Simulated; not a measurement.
# Si2 (triplet): from Hartree-Fock to the top rungs at distance Si1–Si2 = 7.578 Å, cc-pVDZ, part 2 of 2

Gaussian basis; cc-pVDZ, core rule «outside noble gas», up to 10 orbitals frozen. Earlier steps stand in the parts before.

### Step 11. CASSCF and MRCISD+Q, 8 electrons in 8 orbitals

Contents of in.yaml:

```yaml
crystal:
  periodic: [false, false, false]
  atoms:
    - {symbol: Si, position_ang: [0.000000, 0.000000, 0.000000]}
    - {symbol: Si, position_ang: [0.000000, 0.000000, 7.578000]}
basis:
  gaussian: {orbitals: cc-pVDZ}
magnetization: {spin_polarized: false, initial_magnetization: 2}
correlation: {method: fic_mrcisd_q, electrons: outside_noble_gas, active_space: {window: {electrons: 8, orbitals: 8}, shells: [{species: Si, l: s, shell: 3}, {species: Si, l: p, shell: 3}]}}
```

Run with:

```console
$ dft run in.yaml --threads 1 --pin off --events-out ev --progress --plain --max-ram 2393MiB
```

Output, cut to the lines that bear on the results:

```text
Functional definition: HF
  name "HF"
  cite "Fock, Z. Phys. 61, 126 (1930) doi:10.1007/BF01340294"
  parent pbe
[...]
609 factors; integrals over basis functions are off by at most 2.5e-8 eV
[...]
mean field -15718.21125336 eV, -577.6336093747 hartree, gradient 1.7e-6 eV, S^2 2.000000; 40 other end points of the search recorded, 0 dependent functions left out
reference -15718.21125336 eV, -577.6336093747 hartree; 15, 13 occupied and 21, 23 virtual orbitals, 609 factors
state -15720.55439366 eV, -577.7197181924 hartree
contracted CI cycle   1: correlation 0.00000000 eV, 0.0000000000 hartree, residual 9.43e0 eV
contracted CI cycle   2: correlation -2.71080059 eV, -0.0996200842 hartree, residual 1.77e0 eV
contracted CI cycle   3: correlation -2.79376377 eV, -0.1026689247 hartree, residual 2.33e-1 eV
contracted CI cycle   4: correlation -2.79556418 eV, -0.1027350888 hartree, residual 5.72e-2 eV
contracted CI cycle   5: correlation -2.79566583 eV, -0.1027388242 hartree, residual 1.04e-2 eV
contracted CI cycle   6: correlation -2.79566903 eV, -0.1027389420 hartree, residual 2.17e-3 eV
contracted CI cycle   7: correlation -2.79566918 eV, -0.1027389476 hartree, residual 5.52e-4 eV
state -15720.55439366 eV, -577.7197181924 hartree; corrected -15723.60849297 eV, -577.8319542721 hartree
Total energy: -15723.60849297 eV, -577.8319542721 hartree
Checks for a lower state left out: starts, orbital_swaps
```

It took 9.5 s on 1 thread of Arm Neoverse V1, shared host.

From the report: 1,216 determinants; active occupations 1.96, 1.96, 1.00, 1.00, 1.00, 1.00, 0.04, 0.04.

### Step 12. CASSCF and NEVPT2, 8 electrons in 8 orbitals

Contents of in.yaml:

```yaml
crystal:
  periodic: [false, false, false]
  atoms:
    - {symbol: Si, position_ang: [0.000000, 0.000000, 0.000000]}
    - {symbol: Si, position_ang: [0.000000, 0.000000, 7.578000]}
basis:
  gaussian: {orbitals: cc-pVDZ}
magnetization: {spin_polarized: false, initial_magnetization: 2}
correlation: {method: sc_nevpt2, electrons: outside_noble_gas, active_space: {window: {electrons: 8, orbitals: 8}, shells: [{species: Si, l: s, shell: 3}, {species: Si, l: p, shell: 3}]}}
```

The command is unchanged.

Output, cut to the lines that bear on the results:

```text
Functional definition: HF
  name "HF"
  cite "Fock, Z. Phys. 61, 126 (1930) doi:10.1007/BF01340294"
  parent pbe
[...]
609 factors; integrals over basis functions are off by at most 2.5e-8 eV
[...]
mean field -15718.21125336 eV, -577.6336093747 hartree, gradient 1.7e-6 eV, S^2 2.000000; 40 other end points of the search recorded, 0 dependent functions left out
reference -15718.21125336 eV, -577.6336093747 hartree; 15, 13 occupied and 21, 23 virtual orbitals, 609 factors
state -15720.55439366 eV, -577.7197181924 hartree
state -15720.55439366 eV, -577.7197181924 hartree; corrected -15722.70495991 eV, -577.7987500445 hartree
Total energy: -15722.70495991 eV, -577.7987500445 hartree
Checks for a lower state left out: starts, orbital_swaps
```

Run time: 9 s. Hardware: 1 thread of Arm Neoverse V1, shared host.

From the report: 1,216 determinants; active occupations 1.96, 1.96, 1.00, 1.00, 1.00, 1.00, 0.04, 0.04.

### Step 13. Natural occupations

Natural occupations of the CASSCF valence state about the gap (report; correlated orbitals 1 to 8): 1.960, 1.960, 1.000, 1.000, 1.000, 0.997, 0.043, 0.040. The count of effectively unpaired electrons, Σ n²(2 − n)², is 4.03; a single determinant of this spin has 2.

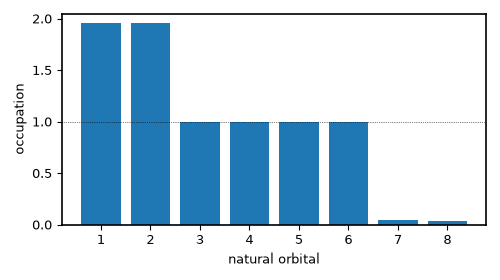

Natural occupations of the CASSCF valence state.

### Step 14. The ladder

No level here is safe as a reference; RCCSDT(Q) serves as a yardstick only. Rows without a time come out of other runs: HF, MP2 and CCSD of CCSD(T), CCSDT of CCSDT(Q), CASSCF and MRCISD of the multireference runs. The times of RCCSD(T), UCCSD(T) include forces.

Differences are taken before rounding.

```
          method  energy from the lowest RHF (kJ/mol)  from RCCSDT(Q) (kJ/mol)   time
             UHF                               -140.9                   +386.9       
            RMP2                               -361.7                   +166.1       
            UMP2                               -362.2                   +165.5       
            CISD                               -356.6                   +171.2  4.6 s
           RCCSD                               -481.5                    +46.3       
           UCCSD                               -476.8                    +51.0       
        RCCSD(T)                               -574.2                    -46.5   18 s
        UCCSD(T)                               -490.1                    +37.7   37 s
         BCCD(T)                               -491.5                    +36.2   17 s
          RCCSDT                               -514.5                    +13.2       
          UCCSDT                               -515.9                    +11.9       
       RCCSDT(Q)                               -527.8                        0   81 s
       UCCSDT(Q)                               -519.0                     +8.7   75 s
     CASSCF pair                               -155.8                   +372.0       
     NEVPT2 pair                               -416.1                   +111.7    9 s
     MRCISD pair                               -488.0                    +39.8       
   MRCISD+Q pair                               -527.5                     +0.3  9.5 s
  CASSCF valence                               -226.1                   +301.7       
  NEVPT2 valence                               -433.6                    +94.2    9 s
  MRCISD valence                               -495.8                    +31.9       
MRCISD+Q valence                               -520.8                     +7.0  9.5 s
```

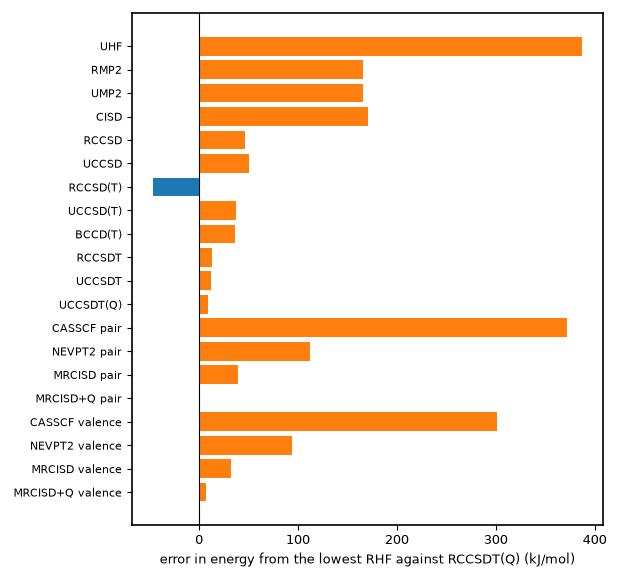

Deviations from RCCSDT(Q), method by method.

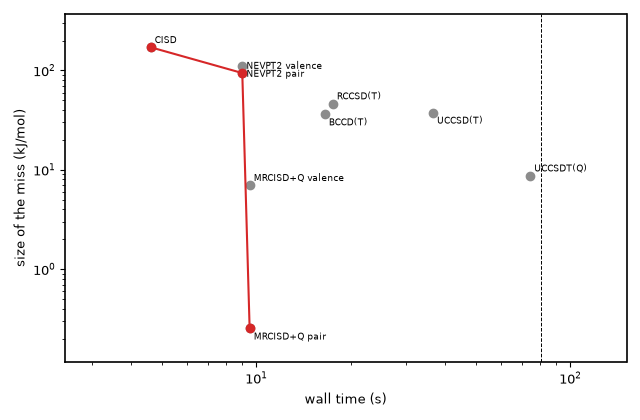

Accuracy for the time spent; red marks the levels that beat every quicker one drawn (of those quicker than the yardstick), and the dashed line is the time of RCCSDT(Q). Times are from a shared host.

Left out of the table: RHF (another determinant or state than the rows shown).

The program flags RCCSD(T), UCCSD(T), BCCD(T), RCCSDT(Q), UCCSDT(Q) as in doubt (see the logs), so the zero of the table is itself unsure.

### Step 15. Summary of results

What follows sums up all 2 parts.

| quantity | value |
| --- | --- |
| RCCSDT(Q) below the RHF energy | -5.4699 eV |
| RMP2 from RCCSDT(Q) | +166.1 kJ/mol |
| UMP2 from RCCSDT(Q) | +165.5 kJ/mol |
| RCCSD from RCCSDT(Q) | +46.3 kJ/mol |
| RCCSD(T) from RCCSDT(Q) | -46.5 kJ/mol |
| UCCSD(T) from RCCSDT(Q) | +37.7 kJ/mol |
| UCCSDT(Q) from RCCSDT(Q) | +8.7 kJ/mol |
| NEVPT2 pair from RCCSDT(Q) | +111.7 kJ/mol |
| MRCISD+Q pair from RCCSDT(Q) | +0.3 kJ/mol |
| NEVPT2 valence from RCCSDT(Q) | +94.2 kJ/mol |
| T1 diagnostic | 0.356 |
| effectively unpaired electrons | 4.03 |

What this shows: RCCSD(T) lands -46.5 kJ/mol from the yardstick (8.8 % of the correlation energy). CCSD(T) misses by -46.5 kJ/mol on the restricted determinant and by +37.7 kJ/mol on the unrestricted one; the two need not hold the same state or core. With 4.0 effectively unpaired electrons against 2 the state is strongly multireference. Coupled cluster took another determinant than the lowest Hartree-Fock one. Warnings: spin contamination; coupled cluster took another determinant than the lowest; large T1 diagnostic.
